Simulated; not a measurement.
**CH₆BClSn: single points with varied inputs**

Aim: run CH₆BClSn under a spread of inputs, and see what each costs and gives.

Program: an electronic-structure code, Gaussian basis. Level of theory: the settings change from run to run. These are calculated values, not measurements.

**1. The relaxed structure**

An earlier PBE0-D4 in a triple-zeta def2 set relaxation fixed the geometry. Sn takes a core potential in def2 sets; no spin-orbit term is included.

SMILES `C[BH][SnH2][Cl]`, 10 atoms, charge 0, spin multiplicity 1.

Atoms are counted from 1 here; the program's logs count them from 0.

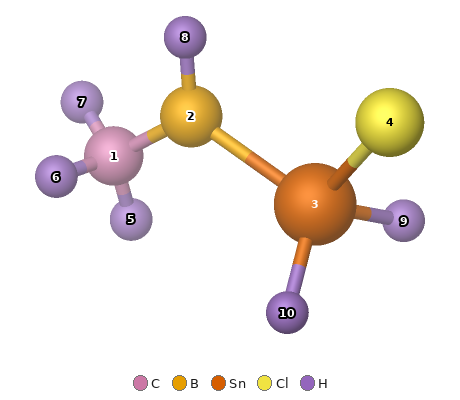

The geometry (carbon pink, boron amber, tin orange, chlorine yellow, hydrogen purple); atoms are numbered from 1 in the order of the file.

**2. SPW92/def2-mTZVP**

Options: unrestricted orbitals.

in.yaml reads:

```yaml
crystal:
  periodic: [false, false, false]
  atoms:
    - {symbol: C, position_ang: [-1.466286, 0.900811, -0.145386]}
    - {symbol: B, position_ang: [-0.612913, -0.376520, -0.313671]}
    - {symbol: Sn, position_ang: [1.515670, -0.524021, 0.414586]}
    - {symbol: Cl, position_ang: [2.480712, -2.454275, -0.519195]}
    - {symbol: H, position_ang: [-1.147296, 1.620047, 0.610110]}
    - {symbol: H, position_ang: [-1.354180, 1.404093, -1.123446]}
    - {symbol: H, position_ang: [-2.537240, 0.703116, -0.048972]}
    - {symbol: H, position_ang: [-1.045933, -1.322404, -0.903311]}
    - {symbol: H, position_ang: [1.689384, -0.741825, 2.102293]}
    - {symbol: H, position_ang: [2.561282, 0.739878, -0.070210]}
basis:
  gaussian: {orbitals: def2-mTZVP}
magnetization: {spin_polarized: true, initial_magnetization: 0}
hamiltonian: {xc: {name: SPW92}}
output: {forces: true}
```

The run is started by

```
$ dft run in.yaml --threads 4 --pin off --events-out ev --progress --plain --max-ram 10444MiB
```

Output, shortened:

```text
Functional definition: SPW92
  name "SPW92"
  cite "Dirac, Proc. Camb. Phil. Soc. 26, 376 (1930) doi:10.1017/S0305004100016108"
  cite "Slater, Phys. Rev. 81, 385 (1951) doi:10.1103/PhysRev.81.385"
  cite "Perdew & Wang, Phys. Rev. B 45, 13244 (1992) doi:10.1103/PhysRevB.45.13244"
[...]
1228 factors; their error is unknown
[...]
mean field -20097.38858878 eV, -738.5654081384 hartree, gradient 4.3e-5 eV, S^2 0.000000; 0 other end points of the search recorded, 0 dependent functions left out
[...]
reference -20097.38863862 eV, -738.5654099700 hartree; 28, 28 occupied and 86, 86 virtual orbitals, 1228 factors
Total energy: -20097.38863862 eV, -738.5654099700 hartree
Atom 0 at    -1.466286     0.900811    -0.145386 Å, force     0.454344    -0.606398     0.062502 eV/Å
Atom 1 at    -0.612913    -0.376520    -0.313671 Å, force     0.068082     0.385331     0.199260 eV/Å
Atom 2 at     1.515670    -0.524021     0.414586 Å, force    -0.416980     0.062435    -0.130169 eV/Å
Atom 3 at     2.480712    -2.454275    -0.519195 Å, force     0.048806    -0.080991    -0.034538 eV/Å
Atom 4 at    -1.147296     1.620047     0.610110 Å, force     0.083224     0.237810     0.193967 eV/Å
Atom 5 at    -1.354180     1.404093    -1.123446 Å, force    -0.005554     0.162606    -0.268811 eV/Å
Atom 6 at    -2.537240     0.703116    -0.048972 Å, force    -0.315565    -0.043790    -0.006568 eV/Å
Atom 7 at    -1.045933    -1.322404    -0.903311 Å, force    -0.046630    -0.168694    -0.103972 eV/Å
Atom 8 at     1.689384    -0.741825     2.102293 Å, force     0.035419    -0.022344     0.114249 eV/Å
Atom 9 at     2.561282     0.739878    -0.070210 Å, force     0.094853     0.074035    -0.025920 eV/Å
Dipole moment:    -0.606029     0.638803     0.113148 e Å
```

It took 0.6 s on 4 threads of Intel Xeon 6975P-C, shared host.

Largest force 0.760 eV/Å, dipole 4.26 D, ⟨S²⟩ 0.000.

**3. B97/def2-mTZVP**

Set apart from the defaults: multiplicity 3, relativity set to scalar, high accuracy, the search for lower states set to full.

Edit in.yaml of step 2 so:

```diff
@@ -15,4 +15,6 @@
   gaussian: {orbitals: def2-mTZVP}
-magnetization: {spin_polarized: true, initial_magnetization: 0}
-hamiltonian: {xc: {name: SPW92}}
+magnetization: {spin_polarized: true, initial_magnetization: 2}
+hamiltonian: {xc: {name: B97}, pseudopotentials: {relativity: scalar}}
+accuracy: high
+scf: {lower_state_search: full}
 output: {forces: true}
```

Same command.

Output, shortened:

```text
Functional definition: B97
  name "B97"
  cite "Becke, J. Chem. Phys. 107, 8554 (1997) doi:10.1063/1.475007"
[...]
      + integral(e_c_pw_opposite_spin*poly(b97_u_opposite, cos0, cos1, cos2))
2451 factors; integrals over basis functions are off by at most 1.8e-8 eV
[...]
mean field -20196.03454128 eV, -742.1905800280 hartree, gradient 5.3e-8 eV, S^2 2.005398; 7 other end points of the search recorded, 0 dependent functions left out
[...]
reference -20196.03454465 eV, -742.1905801519 hartree; 29, 27 occupied and 85, 87 virtual orbitals, 2451 factors
Total energy: -20196.03454465 eV, -742.1905801519 hartree
Relativity: scalar
Atom 0 at    -1.466286     0.900811    -0.145386 Å, force     0.978328     1.139667    -0.621414 eV/Å
Atom 1 at    -0.612913    -0.376520    -0.313671 Å, force    -1.803826    -0.586916    -0.272378 eV/Å
Atom 2 at     1.515670    -0.524021     0.414586 Å, force     0.489391    -0.310316     0.034467 eV/Å
Atom 3 at     2.480712    -2.454275    -0.519195 Å, force    -0.029626    -0.096225    -0.044011 eV/Å
Atom 4 at    -1.147296     1.620047     0.610110 Å, force    -0.266723     0.211636     0.162978 eV/Å
Atom 5 at    -1.354180     1.404093    -1.123446 Å, force    -0.187410     0.381433     0.177556 eV/Å
Atom 6 at    -2.537240     0.703116    -0.048972 Å, force    -0.043347    -0.355475     0.399054 eV/Å
Atom 7 at    -1.045933    -1.322404    -0.903311 Å, force     0.985482    -0.613946     0.052223 eV/Å
Atom 8 at     1.689384    -0.741825     2.102293 Å, force    -0.126172    -0.103772     0.316798 eV/Å
Atom 9 at     2.561282     0.739878    -0.070210 Å, force     0.003903     0.333914    -0.205273 eV/Å
Dipole moment:     0.005440     0.464244     0.250130 e Å
```

Wall time 53 s (4 threads of Intel Xeon 6975P-C, shared host); peak memory 1.4 GiB.

Largest force 1.916 eV/Å, dipole 2.53 D, ⟨S²⟩ 2.005.

**4. revPBE/def2-TZVPD**

This run has atoms shaken by 0.15 Å, relativity set to scalar.

in.yaml reads:

```yaml
crystal:
  periodic: [false, false, false]
  atoms:
    - {symbol: C, position_ang: [-1.440146, 1.035758, -0.109914]}
    - {symbol: B, position_ang: [-0.794114, -0.297547, -0.272940]}
    - {symbol: Sn, position_ang: [1.551753, -0.332438, 0.393485]}
    - {symbol: Cl, position_ang: [2.503340, -2.684956, -0.544577]}
    - {symbol: H, position_ang: [-0.999503, 1.548606, 0.512895]}
    - {symbol: H, position_ang: [-1.440792, 1.388495, -1.272207]}
    - {symbol: H, position_ang: [-2.681654, 0.565461, -0.098136]}
    - {symbol: H, position_ang: [-1.064456, -1.106417, -0.751962]}
    - {symbol: H, position_ang: [1.656720, -1.045014, 1.919457]}
    - {symbol: H, position_ang: [2.636252, 0.594195, 0.071452]}
basis:
  gaussian: {orbitals: def2-TZVPD}
hamiltonian: {xc: {name: revPBE}, pseudopotentials: {relativity: scalar}}
```

Launched as before.

Output:

```text
Functional definition: revPBE
  name "revPBE"
  cite "Zhang & Yang, Phys. Rev. Lett. 80, 890 (1998) doi:10.1103/PhysRevLett.80.890"
  cite "Perdew, Burke & Ernzerhof, Phys. Rev. Lett. 77, 3865 (1996) doi:10.1103/PhysRevLett.77.3865"
  parameter kappa = 1.245
  parameter beta = 0.06672455060314922
  exchange = pbe_x(kappa = kappa, mu = beta*pi^2/3)
  correlation = pbe_c(beta = beta)
1329 factors; their error is unknown
mean field evaluation 1: about -20184.7500 eV, gradient 6.6e1 eV
mean field evaluation 2: about -20161.4416 eV, gradient 1.0e2 eV
mean field evaluation 4: about -20195.5298 eV, gradient 1.1e1 eV
mean field evaluation 8: about -20195.8600 eV, gradient 1.1e-1 eV
mean field evaluation 16: about -20195.8354 eV, gradient 3.9e-4 eV
mean field -20195.83539438 eV, -742.1832615145 hartree, gradient 7.1e-5 eV, S^2 0.000000; 0 other end points of the search recorded, 0 dependent functions left out
reference -20195.83548286 eV, -742.1832647662 hartree; 28, 28 occupied and 202, 202 virtual orbitals, 1329 factors
Total energy: -20195.83548286 eV, -742.1832647662 hartree
Relativity: scalar
```

Wall time 1.4 s (4 threads of Intel Xeon 6975P-C, shared host).

**5. CCSD/def2-SVP**

Set apart from the defaults: atoms shaken by 0.03 Å, a grid of angular degree 11, finite nuclei, correlated electrons set to outside_noble_gas, high accuracy.

in.yaml reads:

```yaml
crystal:
  periodic: [false, false, false]
  atoms:
    - {symbol: C, position_ang: [-1.452389, 0.901627, -0.183325]}
    - {symbol: B, position_ang: [-0.641374, -0.383766, -0.260011]}
    - {symbol: Sn, position_ang: [1.531734, -0.522484, 0.415100]}
    - {symbol: Cl, position_ang: [2.513160, -2.422943, -0.495174]}
    - {symbol: H, position_ang: [-1.158226, 1.642919, 0.680774]}
    - {symbol: H, position_ang: [-1.366273, 1.399376, -1.138975]}
    - {symbol: H, position_ang: [-2.550770, 0.716807, -0.005418]}
    - {symbol: H, position_ang: [-1.051864, -1.331274, -0.846219]}
    - {symbol: H, position_ang: [1.748315, -0.728447, 2.128716]}
    - {symbol: H, position_ang: [2.526288, 0.788830, -0.061655]}
basis:
  gaussian: {orbitals: def2-SVP, final_grid: {core_spheres: 5, valence_spheres: 4, degree: 11}, nuclear_model: gaussian}
hamiltonian: {xc: {name: HF}}
correlation: {method: ccsd, electrons: outside_noble_gas}
accuracy: high
```

The command is unchanged.

Output, shortened:

```text
Functional definition: HF
  name "HF"
  cite "Fock, Z. Phys. 61, 126 (1930) doi:10.1007/BF01340294"
  parent pbe
[...]
2449 factors; integrals over basis functions are off by at most 1.1e-8 eV
[...]
mean field -20101.17116264 eV, -738.7044151637 hartree, gradient 2.7e-8 eV, S^2 0.000000; 0 other end points of the search recorded, 0 dependent functions left out
16 core orbitals not correlated: weight in the atoms' cores, before any rotation towards them, 0.992 or more for the frozen orbitals, at most 0.007 for the correlated occupied ones
reference -20101.17116264 eV, -738.7044151637 hartree; 12, 12 occupied and 74, 74 virtual orbitals, 2449 factors
second order -11.97753068 eV of doubles, -0.00000000 eV of singles
cycle   1  -13.15923615 eV  change    -1.2e0 eV  update   8.2e-2
[...]
cycle  24  -13.61126158 eV  change   7.6e-10 eV  update   1.3e-9
Total energy: -20114.78242421 eV, -739.2046198006 hartree
```

It took 4.4 s on 4 threads of Intel Xeon 6975P-C, shared host; peak memory 0.7 GiB.

T1 0.010.

**6. r2SCANh/def2-mTZVP**

Options: a point charge of 1.00 e beside it.

in.yaml reads:

```yaml
crystal:
  periodic: [false, false, false]
  atoms:
    - {symbol: C, position_ang: [-1.466286, 0.900811, -0.145386]}
    - {symbol: B, position_ang: [-0.612913, -0.376520, -0.313671]}
    - {symbol: Sn, position_ang: [1.515670, -0.524021, 0.414586]}
    - {symbol: Cl, position_ang: [2.480712, -2.454275, -0.519195]}
    - {symbol: H, position_ang: [-1.147296, 1.620047, 0.610110]}
    - {symbol: H, position_ang: [-1.354180, 1.404093, -1.123446]}
    - {symbol: H, position_ang: [-2.537240, 0.703116, -0.048972]}
    - {symbol: H, position_ang: [-1.045933, -1.322404, -0.903311]}
    - {symbol: H, position_ang: [1.689384, -0.741825, 2.102293]}
    - {symbol: H, position_ang: [2.561282, 0.739878, -0.070210]}
basis:
  gaussian: {orbitals: def2-mTZVP, point_charges: [{charge: 1.00, position_ang: [6.116, 0.068, -0.125]}]}
hamiltonian: {xc: {name: r2SCANh}}
```

Same command.

Output, shortened:

```text
Functional definition: r2SCANh
  name "r2SCANh"
  cite "Bursch, Neugebauer, Ehlert & Grimme, J. Chem. Phys. 156, 134105 (2022) doi:10.1063/5.0086040"
  cite "Furness, Kaplan, Ning, Perdew & Sun, J. Phys. Chem. Lett. 11, 8208 (2020) doi:10.1021/acs.jpclett.0c02405"
  cite "Furness, Kaplan, Ning, Perdew & Sun, J. Phys. Chem. Lett. 11, 9248 (2020) doi:10.1021/acs.jpclett.0c03077"
  parent r2scan
[...]
1228 factors; their error is unknown
[...]
mean field -20166.25216101 eV, -741.0960977406 hartree, gradient 7.0e-5 eV, S^2 0.000000; 0 other end points of the search recorded, 0 dependent functions left out
reference -20166.25217602 eV, -741.0960982920 hartree; 28, 28 occupied and 86, 86 virtual orbitals, 1228 factors
Total energy: -20166.25217602 eV, -741.0960982920 hartree
```

Run time: 1.1 s. Hardware: 4 threads of Intel Xeon 6975P-C, shared host.

**7. B2GP-PLYP/def2-mTZVP**

This run has finite nuclei.

Edit in.yaml of step 6 so:

```diff
@@ -14,3 +14,4 @@
 basis:
-  gaussian: {orbitals: def2-mTZVP, point_charges: [{charge: 1.00, position_ang: [6.116, 0.068, -0.125]}]}
-hamiltonian: {xc: {name: r2SCANh}}
+  gaussian: {orbitals: def2-mTZVP, nuclear_model: gaussian}
+hamiltonian: {xc: {name: B2GP-PLYP}}
+output: {forces: true}
```

The command is unchanged.

Output, shortened:

```text
Functional definition: B2GP-PLYP
  name "B2GP-PLYP"
  cite "Karton, Tarnopolsky, Lamère, Schatz & Martin, J. Phys. Chem. A 112, 12868 (2008) doi:10.1021/jp801805p"
  cite "Becke, Phys. Rev. A 38, 3098 (1988) doi:10.1103/PhysRevA.38.3098"
  cite "Lee, Yang & Parr, Phys. Rev. B 37, 785 (1988) doi:10.1103/PhysRevB.37.785"
[...]
1187 factors; integrals over basis functions are off by at most 1.1e-3 eV
[...]
mean field -20142.95452780 eV, -740.2399255118 hartree, gradient 4.8e-6 eV, S^2 0.000000; 0 other end points of the search recorded, 0 dependent functions left out
11 core orbitals not correlated: weight in the atoms' cores, before any rotation towards them, 1.000 or more for the frozen orbitals, at most 0.000 for the correlated occupied ones
reference -20142.95467676 eV, -740.2399309859 hartree; 17, 17 occupied and 86, 86 virtual orbitals, 1187 factors
[...]
Atom 0 at    -1.466286     0.900811    -0.145386 Å, force    -0.092714     0.137054    -0.098326 eV/Å
Atom 1 at    -0.612913    -0.376520    -0.313671 Å, force    -0.078804    -0.249572    -0.076266 eV/Å
Atom 2 at     1.515670    -0.524021     0.414586 Å, force    -0.067065     0.221119     0.121549 eV/Å
Atom 3 at     2.480712    -2.454275    -0.519195 Å, force     0.133806    -0.251137    -0.119400 eV/Å
Atom 4 at    -1.147296     1.620047     0.610110 Å, force    -0.071374    -0.108445    -0.089946 eV/Å
Atom 5 at    -1.354180     1.404093    -1.123446 Å, force    -0.033932    -0.013388     0.115683 eV/Å
Atom 6 at    -2.537240     0.703116    -0.048972 Å, force     0.142532     0.046229     0.024273 eV/Å
Atom 7 at    -1.045933    -1.322404    -0.903311 Å, force     0.066056     0.205002     0.111669 eV/Å
Atom 8 at     1.689384    -0.741825     2.102293 Å, force    -0.005423    -0.003432     0.020307 eV/Å
Atom 9 at     2.561282     0.739878    -0.070210 Å, force     0.006918     0.016571    -0.009544 eV/Å
Dipole moment:    -0.606912     0.618772     0.119793 e Å
```

Run time: 2.5 s. Hardware: 4 threads of Intel Xeon 6975P-C, shared host.

Largest force 0.309 eV/Å, dipole 4.20 D.

**8. BLYP/def2-TZVPP**

This run has D3(BJ) with three-body dispersion, relativity set to scalar.

Edit in.yaml of step 7 so:

```diff
@@ -14,4 +14,3 @@
 basis:
-  gaussian: {orbitals: def2-mTZVP, nuclear_model: gaussian}
-hamiltonian: {xc: {name: B2GP-PLYP}}
-output: {forces: true}
+  gaussian: {orbitals: def2-TZVPP}
+hamiltonian: {xc: {name: BLYP}, dispersion: d3bjatm, pseudopotentials: {relativity: scalar}}
```

The command is unchanged.

Output:

```text
Functional definition: BLYP
  name "BLYP"
  cite "Becke, Phys. Rev. A 38, 3098 (1988) doi:10.1103/PhysRevA.38.3098"
  cite "Lee, Yang & Parr, Phys. Rev. B 37, 785 (1988) doi:10.1103/PhysRevB.37.785"
  parameter beta = 0.0042
  parameter a = 0.04918
  parameter b = 0.132
  parameter c = 0.2533
  parameter d = 0.349
  exchange = b88_x(beta = beta)
  correlation = lyp_c(a = a, b = b, c = c, d = d)
1385 factors; their error is unknown
mean field evaluation 1: about -20188.1210 eV, gradient 6.6e1 eV
mean field evaluation 2: about -20170.4616 eV, gradient 9.6e1 eV
mean field evaluation 4: about -20198.3861 eV, gradient 8.8e0 eV
mean field evaluation 8: about -20198.5818 eV, gradient 1.9e-1 eV
mean field evaluation 16: about -20198.5536 eV, gradient 5.3e-4 eV
mean field -20198.55360134 eV, -742.2831537778 hartree, gradient 5.7e-5 eV, S^2 0.000000; 0 other end points of the search recorded, 0 dependent functions left out
reference -20198.55402975 eV, -742.2831695217 hartree; 28, 28 occupied and 210, 210 virtual orbitals, 1385 factors
Total energy: -20199.01239663 eV, -742.3000141937 hartree
Relativity: scalar
```

Wall time 1.2 s (4 threads of Intel Xeon 6975P-C, shared host).

**9. revPBE/x2c-TZVPPall**

Set apart from the defaults: multiplicity 3, atoms shaken by 0.15 Å.

in.yaml reads:

```yaml
crystal:
  periodic: [false, false, false]
  atoms:
    - {symbol: C, position_ang: [-1.729064, 0.917106, -0.138655]}
    - {symbol: B, position_ang: [-0.499327, -0.227542, -0.187461]}
    - {symbol: Sn, position_ang: [1.316325, -0.632662, 0.155501]}
    - {symbol: Cl, position_ang: [2.284507, -2.647891, -0.579575]}
    - {symbol: H, position_ang: [-1.212560, 1.601200, 0.651974]}
    - {symbol: H, position_ang: [-1.307280, 1.528497, -1.229176]}
    - {symbol: H, position_ang: [-2.554199, 0.741261, -0.298564]}
    - {symbol: H, position_ang: [-1.090400, -1.136790, -1.008990]}
    - {symbol: H, position_ang: [1.784822, -0.974708, 2.241508]}
    - {symbol: H, position_ang: [2.355498, 0.656486, -0.298953]}
basis:
  gaussian: {orbitals: x2c-TZVPPall}
magnetization: {spin_polarized: true, initial_magnetization: 2}
hamiltonian: {xc: {name: revPBE}}
```

The command is unchanged.

Output:

```text
Functional definition: revPBE
  name "revPBE"
  cite "Zhang & Yang, Phys. Rev. Lett. 80, 890 (1998) doi:10.1103/PhysRevLett.80.890"
  cite "Perdew, Burke & Ernzerhof, Phys. Rev. Lett. 77, 3865 (1996) doi:10.1103/PhysRevLett.77.3865"
  parameter kappa = 1.245
  parameter beta = 0.06672455060314922
  exchange = pbe_x(kappa = kappa, mu = beta*pi^2/3)
  correlation = pbe_c(beta = beta)
1569 factors; their error is unknown
mean field evaluation 1: about -182418.9804 eV, gradient 5.3e1 eV
mean field evaluation 2: about -182271.9747 eV, gradient 1.3e2 eV
mean field evaluation 4: about -182429.8400 eV, gradient 2.5e1 eV
mean field evaluation 8: about -182435.0399 eV, gradient 1.6e0 eV
mean field evaluation 16: about -182435.0310 eV, gradient 3.9e-2 eV
mean field evaluation 32: about -182435.0310 eV, gradient 1.3e-5 eV
mean field -182435.03098232 eV, -6704.3637296949 hartree, gradient 1.3e-5 eV, S^2 2.016203; 6 other end points of the search recorded, 0 dependent functions left out
reference -182435.03104033 eV, -6704.3637318266 hartree; 43, 41 occupied and 205, 207 virtual orbitals, 1569 factors
Total energy: -182435.03104033 eV, -6704.3637318266 hartree
Relativity: scalar
```

Run time: 6 s. Hardware: 4 threads of Intel Xeon 6975P-C, shared host.

⟨S²⟩ 2.016.

**10. B3LYP5/STO-3G**

Options: a grid of angular degree 23.

in.yaml reads:

```yaml
crystal:
  periodic: [false, false, false]
  atoms:
    - {symbol: C, position_ang: [-1.466286, 0.900811, -0.145386]}
    - {symbol: B, position_ang: [-0.612913, -0.376520, -0.313671]}
    - {symbol: Sn, position_ang: [1.515670, -0.524021, 0.414586]}
    - {symbol: Cl, position_ang: [2.480712, -2.454275, -0.519195]}
    - {symbol: H, position_ang: [-1.147296, 1.620047, 0.610110]}
    - {symbol: H, position_ang: [-1.354180, 1.404093, -1.123446]}
    - {symbol: H, position_ang: [-2.537240, 0.703116, -0.048972]}
    - {symbol: H, position_ang: [-1.045933, -1.322404, -0.903311]}
    - {symbol: H, position_ang: [1.689384, -0.741825, 2.102293]}
    - {symbol: H, position_ang: [2.561282, 0.739878, -0.070210]}
basis:
  gaussian: {orbitals: STO-3G, final_grid: {core_spheres: 8, valence_spheres: 7, degree: 23}}
hamiltonian: {xc: {name: B3LYP5}}
```

Launched as before.

Output, shortened:

```text
Functional definition: B3LYP5
  name "B3LYP5"
  cite "Stephens, Devlin, Chabalowski & Frisch, J. Phys. Chem. 98, 11623 (1994) doi:10.1021/j100096a001"
  cite "Becke, Phys. Rev. A 38, 3098 (1988) doi:10.1103/PhysRevA.38.3098"
  cite "Lee, Yang & Parr, Phys. Rev. B 37, 785 (1988) doi:10.1103/PhysRevB.37.785"
  cite "Vosko, Wilk & Nusair, Can. J. Phys. 58, 1200 (1980) doi:10.1139/p80-159"
[...]
675 factors; integrals over basis functions are off by at most 8.6e-5 eV
[...]
mean field -176493.72072899 eV, -6486.0246050498 hartree, gradient 3.0e-5 eV, S^2 0.000000; 0 other end points of the search recorded, 0 dependent functions left out
reference -176493.72089356 eV, -6486.0246110977 hartree; 42, 42 occupied and 10, 10 virtual orbitals, 675 factors
Total energy: -176493.72089356 eV, -6486.0246110977 hartree
```

Wall time 0.3 s (4 threads of Intel Xeon 6975P-C, shared host).

**11. All runs side by side**

```csv
level,charge,multiplicity,geometry,functions,energy (eV),time
SPW92/def2-mTZVP,0,1,relaxed,114,-20097.389,0.6 s
B97/def2-mTZVP,0,3,relaxed,114,-20196.035,53 s
revPBE/def2-TZVPD,0,1,shaken,230,-20195.835,1.4 s
CCSD/def2-SVP,0,1,shaken,102,-20114.782,4.4 s
r2SCANh/def2-mTZVP,0,1,"relaxed, point charge",114,-20166.252,1.1 s
B2GP-PLYP/def2-mTZVP,0,1,relaxed,114,-20148.492,2.5 s
BLYP/def2-TZVPP,0,1,relaxed,238,-20199.012,1.2 s
revPBE/x2c-TZVPPall,0,3,shaken,248,-182435.031,6 s
B3LYP5/STO-3G,0,1,relaxed,52,-176493.721,0.3 s
```

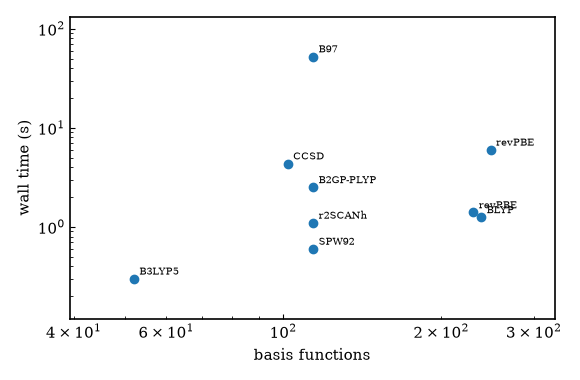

Wall time against the number of basis functions (shared host).

**12. Outcome**

| quantity | value |
| --- | --- |
| runs | 9 |
| quickest | B3LYP5/STO-3G, 0.3 s |
| slowest | B97/def2-mTZVP, 53 s |
| spread of total energies, same state and geometry | 156396.3 eV |
| dipole, same state and geometry | 4.20 to 4.26 D |

In words: Run time spans a factor of 175, from B3LYP5/STO-3G to B97/def2-mTZVP. The jobs differ in tasks and options as well as level. Total energies at one charge and spin differ by 156396 eV between levels, so only differences within one level mean anything. Some of these runs are scalar-relativistic and others not, which shifts the totals of all-electron atoms past neon by several eV an atom and more; core potentials, where a basis has them, take the core out of the total altogether. At the PBE0-D4/def2-TZVP geometry and in the same state, the sound runs without point charges leave forces up to 0.76 eV/Å (SPW92/def2-mTZVP).
